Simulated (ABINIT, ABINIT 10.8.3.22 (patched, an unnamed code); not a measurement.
# A GW run on KMgH3 (Pm-3m) in ABINIT, with inputs changed

What do changed inputs do to GW on KMgH3 (Pm-3m)?

Main program and level: ABINIT 10.8.3.22 (patched build); LDA and many-body steps on it, plane waves.

### 1. Set-up

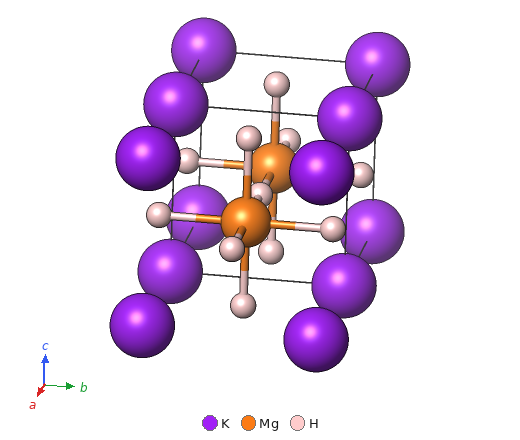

The cell as given, slightly off an axis (potassium purple, magnesium orange, hydrogen pink). 2×1×1 cells are drawn. Some periodic images of atoms are drawn too.

Structure file:

```cif
data_structure
_symmetry_space_group_name_H-M 'P 1'
_symmetry_Int_Tables_number 1
_cell_length_a 4.0250
_cell_length_b 4.0250
_cell_length_c 4.0250
_cell_angle_alpha 90.000
_cell_angle_beta 90.000
_cell_angle_gamma 90.000
_cell_volume 65.21
loop_
_atom_site_label
_atom_site_type_symbol
_atom_site_fract_x
_atom_site_fract_y
_atom_site_fract_z
_atom_site_occupancy
K1 K 0.00000 0.00000 0.00000 1
Mg2 Mg 0.50000 0.50000 0.50000 1
H3 H 0.00000 0.50000 0.50000 1
H4 H 0.50000 0.00000 0.50000 1
H5 H 0.50000 0.50000 0.00000 1
```

The cell and positions come from the Crystallography Open Database and are kept as given unless a step says otherwise.

### 2. Screening, 2×2×2 mesh, 54 bands, screening to 114.3 eV

This step: ABINIT 10.8.3.22 (patched build); RPA screening on LDA, plane waves, norm-conserving pseudopotentials.

The RPA dielectric matrix is built and inverted for each q.

Contents of run.abi:

```
acell 3*1.0 Angstrom
rprim 
  4.025000000000 0.000000000000 0.000000000000
  0.000000000000 4.025000000000 0.000000000000
  0.000000000000 0.000000000000 4.025000000000
ntypat 3
znucl 19 12 1
natom 5
typat 1 2 3 3 3
xred 
  0.000000000000 0.000000000000 0.000000000000
  0.500000000000 0.500000000000 0.500000000000
  0.000000000000 0.500000000000 0.500000000000
  0.500000000000 0.000000000000 0.500000000000
  0.500000000000 0.500000000000 0.000000000000
pp_dirpath "pseudos"
pseudos "K.upf, Mg.upf, H.upf"
ecut 38
ngkpt 2 2 2
nshiftk 1
shiftk 0 0 0
kptopt 1
chksymbreak 0
istwfk *1
occopt 1
irdwfk 1
optdriver 3
nband 54
ecuteps 4.2
inclvkb 2
awtr 1
symchi 1
indata_prefix "in"
outdata_prefix "out"
tmpdata_prefix "tmp"
```

Launch:

```bash
abinit run.abi > log
```

The log of the run:

```text
.Version 10.8.3.22 of ABINIT. v10.8.2 released Aug 2026.

 Symmetries : space group Pm -3 m (#221); Bravais cP (primitive cubic)
[... echo of the input left out ...]
== DATASET  1 ==================================================================
-   mpi_nproc: 1, omp_nthreads: -1 (-1 if OMP is not activated)

--- !DatasetInfo
iteration_state: {dtset: 1, }
dimensions: {natom: 5, nkpt: 4, mband: 54, nsppol: 1, nspinor: 1, nspden: 1, mpw: 4950, }
cutoff_energies: {ecut:  38.0, pawecutdg:  -1.0, }
electrons: {nelect:   2.20000000E+01, charge:   0.00000000E+00, occopt:   1.00000000E+00, tsmear:   1.00000000E-02, }

 SCREENING: Calculation of the susceptibility and dielectric matrices

 Based on a program developped by R.W. Godby, V. Olevano, G. Onida, and L. Reining.
 Incorporated in ABINIT by V. Olevano, G.-M. Rignanese, and M. Torrent.
.Using double precision arithmetic ; gwpc =  8

[... cell and pseudopotentials left out ...]
--------------------------------------------------------------------------------

 ==== K-mesh for the wavefunctions ====
 Number of points in the irreducible wedge :     4
[... list of points left out ...]
 Together with 48 symmetry operations and time-reversal symmetry
 yields     8 points in the full Brillouin Zone.

 ==== Q-mesh for the screening function ====
 Number of points in the irreducible wedge :     4
[... list of points left out ...]
 Together with 48 symmetry operations and time-reversal symmetry
 yields     8 points in the full Brillouin Zone.

 setmesh: FFT mesh size selected  =    27x   27x   27
          total number of points  =        19683

 vcoul_init : cutoff-mode = AUXILIARY_FUNCTION
 q-points for optical limit:   1
     1)      0.000010    0.000020    0.000030

- screening: taking advantage of time-reversal symmetry
- Maximum band index for partially occupied states nbvw = 11
- Remaining bands to be divided among processors   nbcw = 43
- Number of bands treated by each node ~43

 Number of electrons calculated from density =   22.0000; Expected =   22.0000
 average of density, n =  0.049995
 r_s =    1.6839
 omega_plasma =   21.5685 [eV]

 calculating chi0 at frequencies [eV] :
  1    0.000000E+00    0.000000E+00
  2    0.000000E+00    2.156849E+01

--------------------------------------------------------------------------------
  q-point number  1        q = ( 0.000000, 0.000000, 0.000000) [r.l.u.]
--------------------------------------------------------------------------------
[... chi0 elements left out ...]
 For q-point:  0.000010 0.000020 0.000030
  dielectric constant =   4.3774
  dielectric constant without local fields =   4.9156

  Average fulfillment of the sum rule on Im[epsilon] for q-point    1 :     44.37  [%]
[... wings left out ...]
  q-point number  2        q = ( 0.500000, 0.000000, 0.000000) [r.l.u.]
--------------------------------------------------------------------------------
[... chi0 elements left out ...]
  Average fulfillment of the sum rule on Im[epsilon] for q-point    2 :     51.36  [%]

 [... 2 further q-points ...]
```

It took 8.2 s on 1 MPI rank of Arm Neoverse V1, shared host; peak memory 0.17 GiB.

This step gave:

| Quantity | Value |
| --- | --- |
| ε∞ with local fields, on this mesh, along the program's q direction | 4.377 |
| the same without local fields | 4.916 |
| plasma frequency | 21.57 eV |
| plane waves in the screening matrix | 179 |

Local fields lower ε∞ by 11 %. On a Γ-centred mesh this coarse the value itself is usually too large, while a short band sum pulls it down.

### 3. Base

The self-energy is evaluated for the states that the input lists, and the levels follow from it, in one-shot runs by the linearised quasiparticle equation.

This step: G0W0 on LDA, plane waves, norm-conserving pseudopotentials.

run.abi, as its differences from that of step 2:

```diff
@@ -26,8 +26,19 @@
 irdwfk 1
-optdriver 3
+optdriver 4
 nband 54
+gwcalctyp 0
+ecutsigx 38
+symsigma 1
+nkptgw 3
+kptgw 
+  0.5000000000 0.0000000000 0.0000000000
+  0.5000000000 0.5000000000 0.5000000000
+  0.0000000000 0.0000000000 0.0000000000
+bdgw 
+  10 13
+  9 15
+  10 14
 ecuteps 4.2
-inclvkb 2
-awtr 1
-symchi 1
+irdscr 1
+ppmodel 1
 indata_prefix "in"
```

Launch:

```bash
abinit run.abi > log
```

The log of the run:

```text
.Version 10.8.3.22 of ABINIT. v10.8.2 released Aug 2026.

 Symmetries : space group Pm -3 m (#221); Bravais cP (primitive cubic)
[... echo of the input left out ...]
== DATASET  1 ==================================================================
-   mpi_nproc: 1, omp_nthreads: -1 (-1 if OMP is not activated)

--- !DatasetInfo
iteration_state: {dtset: 1, }
dimensions: {natom: 5, nkpt: 4, mband: 54, nsppol: 1, nspinor: 1, nspden: 1, mpw: 4950, }
cutoff_energies: {ecut:  38.0, pawecutdg:  -1.0, }
electrons: {nelect:   2.20000000E+01, charge:   0.00000000E+00, occopt:   1.00000000E+00, tsmear:   1.00000000E-02, }

 SIGMA: Calculation of the GW corrections

 Based on a program developped by R.W. Godby, V. Olevano, G. Onida, and L. Reining.
 Incorporated in ABINIT by V. Olevano, G.-M. Rignanese, and M. Torrent.
.Using double precision arithmetic ; gwpc =  8

[... cell and pseudopotentials left out ...]
--------------------------------------------------------------------------------

 ==== K-mesh for the wavefunctions ====
 Number of points in the irreducible wedge :     4
[... list of points left out ...]
 Together with 48 symmetry operations and time-reversal symmetry
 yields     8 points in the full Brillouin Zone.

 ==== Q-mesh for screening function ====
 Number of points in the irreducible wedge :     4
[... list of points left out ...]
 Together with 48 symmetry operations and time-reversal symmetry
 yields     8 points in the full Brillouin Zone.

 vcoul_init : cutoff-mode = AUXILIARY_FUNCTION
 q-points for optical limit:   1
     1)      0.000010    0.000020    0.000030
 setmesh: FFT mesh size selected  =    45x   45x   45
          total number of points  =        91125

 Number of electrons calculated from density =   22.0000; Expected =   22.0000
 average of density, n =  0.049995
 r_s =    1.6839
 omega_plasma =   21.5685 [eV]

 === KS Band Gaps ===
  >>>> For spin  1
   Minimum direct gap =   4.2158 [eV], located at k-point      :   0.5000  0.5000  0.5000
   Fundamental gap    =   2.0485 [eV], Top of valence bands at :   0.5000  0.0000  0.0000
                                       Bottom of conduction at :   0.5000  0.5000  0.5000
 SIGMA fundamental parameters:
 PLASMON POLE MODEL  1
 number of plane-waves for SigmaX                 4945
 number of plane-waves for SigmaC and W            179
 number of plane-waves for wavefunctions          4945
 number of bands                                    54
 number of independent spin polarizations            1
 number of spinorial components                      1
 number of k-points in IBZ                           4
 number of q-points in IBZ                           4
 number of symmetry operations                      48
 number of k-points in BZ                            8
 number of q-points in BZ                            8
 number of frequencies for dSigma/dE                 9
 frequency step for dSigma/dE [eV]                0.25
 number of omega for Sigma on real axis              0
 max omega for Sigma on real axis  [eV]           0.00
 zcut for avoiding poles [eV]                     0.10

 EPSILON^-1 parameters (SCR file):
 dimension of the eps^-1 matrix on file            179
 dimension of the eps^-1 matrix used               179
 number of plane-waves for wavefunctions          4945
 number of bands                                    54
 number of q-points in IBZ                           4
 number of frequencies                               2
 number of real frequencies                          1
 number of imag frequencies                          1

 matrix elements of self-energy operator (all in [eV])

 Perturbative Calculation

--- !SelfEnergy_ee
iteration_state: {dtset: 1, }
kpoint     : [   0.500,    0.000,    0.000, ]
spin       : 1
KS_gap     :    5.054
QP_gap     :    7.492
Delta_QP_KS:    2.437
data: !SigmaeeData |
     Band     E0 <VxcDFT>   SigX SigC(E0)      Z dSigC/dE  Sig(E)    E-E0       E
       10  -1.018 -10.065 -13.670   2.441   0.779  -0.284 -10.972  -0.907  -1.925
       11   1.864 -11.059 -14.320   2.148   0.786  -0.272 -11.934  -0.875   0.989
       12   6.918  -9.618  -4.223  -3.482   0.817  -0.224  -8.056   1.562   8.481
       13   6.918  -9.618  -4.223  -3.482   0.817  -0.224  -8.056   1.562   8.481

--- !SelfEnergy_ee
iteration_state: {dtset: 1, }
kpoint     : [   0.500,    0.500,    0.500, ]
spin       : 1
KS_gap     :    4.216
QP_gap     :    6.400
Delta_QP_KS:    2.184
data: !SigmaeeData |
     Band     E0 <VxcDFT>   SigX SigC(E0)      Z dSigC/dE  Sig(E)    E-E0       E
        9  -0.303 -10.514 -14.164   2.443   0.775  -0.290 -11.450  -0.936  -1.240
       10  -0.303 -10.514 -14.164   2.443   0.775  -0.290 -11.450  -0.936  -1.240
[...]
--- !SelfEnergy_ee
iteration_state: {dtset: 1, }
kpoint     : [   0.000,    0.000,    0.000, ]
spin       : 1
KS_gap     :    5.981
QP_gap     :    8.115
Delta_QP_KS:    2.134
data: !SigmaeeData |
     Band     E0 <VxcDFT>   SigX SigC(E0)      Z dSigC/dE  Sig(E)    E-E0       E
[...]
12   7.350  -9.313  -4.160  -3.557   0.814  -0.229  -8.014   1.298   8.649
       13   7.350  -9.313  -4.160  -3.557   0.814  -0.229  -8.014   1.298   8.649
       14   7.350  -9.313  -4.160  -3.557   0.814  -0.229  -8.014   1.298   8.649

== END DATASET(S) ==============================================================
================================================================================

 -outvars: echo values of variables after computation  --------
           etotal      0.0000000000E+00
            nband          54
             nkpt           4
          spgroup         221
 [... the other variables as echoed above ...]

 Calculation completed.
```

Run time: 10 s. Hardware: 1 MPI rank; peak memory 0.21 GiB.

Numbers from this step:

```
G0W0 gap on the points computed              : 4.172 eV
starting gap on the mesh                     : 2.048 eV
k of the valence top                         : 0.5, 0, 0
k of the conduction bottom                   : 0.5, 0.5, 0.5
Z at the valence top                         : 0.786
Z at the conduction bottom                   : 0.818
least direct G0W0 gap on the computed points : 6.401 eV
```

The gap on the mesh goes from 2.05 eV to 4.17 eV, a correction of +2.12 eV.

### 4. Unknown plasmon-pole model

run.abi, as its differences from that of step 3:

```diff
@@ -42,3 +42,3 @@
 irdscr 1
-ppmodel 1
+ppmodel 7
 indata_prefix "in"
```

Launch:

```bash
abinit run.abi > log
```

The log of the run:

```text
.Version 10.8.3.22 of ABINIT. v10.8.2 released Aug 2026.

 Symmetries : space group Pm -3 m (#221); Bravais cP (primitive cubic)
================================================================================
 Values of the parameters that define the memory need of the present run
     intxc =       0    ionmov =       0      iscf =       7    lmnmax =       6
     lnmax =       6     mgfft =      45  mpssoang =       3    mqgrid =    3001
     natom =       5  nloc_mem =       1    nspden =       1   nspinor =       1
    nsppol =       1      nsym =      48    n1xccc =    2501    ntypat =       3
    occopt =       1   xclevel =       1
-    mband =          54        mffmem =           1         mkmem =           4
       mpw =        4950          nfft =       91125          nkpt =           4
================================================================================
  Rough estimation (10% accuracy) of disk space for files :
================================================================================

--------------------------------------------------------------------------------
------------- Echo of variables that govern the present computation ------------
--------------------------------------------------------------------------------
 -outvars: echo values of preprocessed input variables --------
            acell      1.8897261259E+00  1.8897261259E+00  1.8897261259E+00 Bohr

             bdgw          10      13       9      15      10      14
      chksymbreak           0
             ecut      3.80000000E+01 Hartree
          ecuteps      4.20000000E+00 Hartree
         ecutsigx      3.80000000E+01 Hartree
          ecutwfn      3.80000000E+01 Hartree
-          fftalg         112
           irdscr           1
           irdwfk           1

[...]
--- l  ekb(1:nproj) -->
[...]
1   -6.545315   -2.523783
 pspatm: atomic psp has been read  and splines computed

- H Generated using ONCVPSP code by D. R. Hamann
-  1.00000   1.00000  180309                  znucl, zion, pspdat
12 -1012 1 -1 1180                            pspcod,pspxc,lmax,lloc,mmax
     nproj     2     1     0
  pspatm : epsatm=    0.35439867
         --- l  ekb(1:nproj) -->
             0   -1.665338   -0.519510
             1   -0.275071
 pspatm: atomic psp has been read  and splines computed

   4.07352657E+02                                ecore*ucvol(ha*bohr**3)
--------------------------------------------------------------------------------

 ==== K-mesh for the wavefunctions ====
 Number of points in the irreducible wedge :     4
 Reduced coordinates and weights :

     1)     0.00000000E+00  0.00000000E+00  0.00000000E+00       0.12500
     2)     5.00000000E-01  0.00000000E+00  0.00000000E+00       0.37500
     3)     5.00000000E-01  5.00000000E-01  0.00000000E+00       0.37500
[...]
Together with 48 symmetry operations and time-reversal symmetry
 yields     8 points in the full Brillouin Zone.

 ==== Q-mesh for screening function ====
 Number of points in the irreducible wedge :     4
 Reduced coordinates and weights :

[...]
3)     5.00000000E-01  5.00000000E-01  0.00000000E+00       0.37500
     4)     5.00000000E-01  5.00000000E-01  5.00000000E-01       0.12500

 Together with 48 symmetry operations and time-reversal symmetry
 yields     8 points in the full Brillouin Zone.

 vcoul_init : cutoff-mode = AUXILIARY_FUNCTION
 q-points for optical limit:   1
     1)      0.000010    0.000020    0.000030
 setmesh: FFT mesh size selected  =    45x   45x   45
          total number of points  =        91125

 Number of electrons calculated from density =   22.0000; Expected =   22.0000
 average of density, n =  0.049995
 r_s =    1.6839
 omega_plasma =   21.5685 [eV]

--- !BUG
message: |
    Wrong ppm%model: 7

  Action: contact ABINIT group (please attach the output of `abinit -b`)

--- from the log ---
Wrong ppm%model: 7
```

Run time: 2.6 s. Hardware: 1 MPI rank; peak memory 0.18 GiB.

The run stopped with an error after 2.6 s.

The program's words: Wrong ppm%model: 7

The fault put into this input: unknown plasmon-pole model.

### 5. The runs together

Times are wall times on 1 MPI rank of Arm Neoverse V1, shared host, good to a factor of about two. A run's time includes the screening step that it read.

```
 run   mesh  bands  screening cutoff (eV)  DFT gap (eV)  gap on the mesh (eV)  direct (eV)  ε∞ used  time
base  2×2×2     54                  114.3         2.048                 4.172        6.401     4.38  18 s
```

### 6. Results

| Property | Result |
| --- | --- |
| base | 4.172 eV |
| known limits | not at the basis limit; coarse k mesh |

**Reading.** Bands and cutoff are finite, so the gap is not at the basis limit. The miss can reach some tenths of an eV and take either sign; the mesh is an error of its own. In the G0W0 run levels were corrected at 3 k points alone, so a gap called «on the mesh» is the least over those, and an edge elsewhere would be missed. The 2×2×2 mesh is coarse for this cell, which bears on the long-range parts of exchange and screening. This is the ideal cubic cell; many perovskites, halides above all, are cubic only on average, and local tilts or off-centring can widen the gap.

[Paths, hosts, dates, memory and timing lines, banners, echoed tables and standing remarks are left out of the program output.]

[Logs are printed without paths, hosts, clocks, repeated set-up lines and the standing remarks that a program may print on its own settings, such as how far it seeks lower states.]

[Runs of the session that timed out or met a known fault of the program may be left out.]

[Hosts, paths, dates, database ids (printed as entryN), source tags and the programs' standing remarks are cut or masked in the printed files.]

[G0W0 gaps are taken among the corrected bands and points alone; a level outside them can change the order at an edge.]

[Where the unnamed code stands beside ABINIT at settings called matched, ABINIT's density can come from a denser mesh and the files from another edition; pairs whose starting gaps differed by over 0.03 eV were left out, so agreement reads better than it is.]
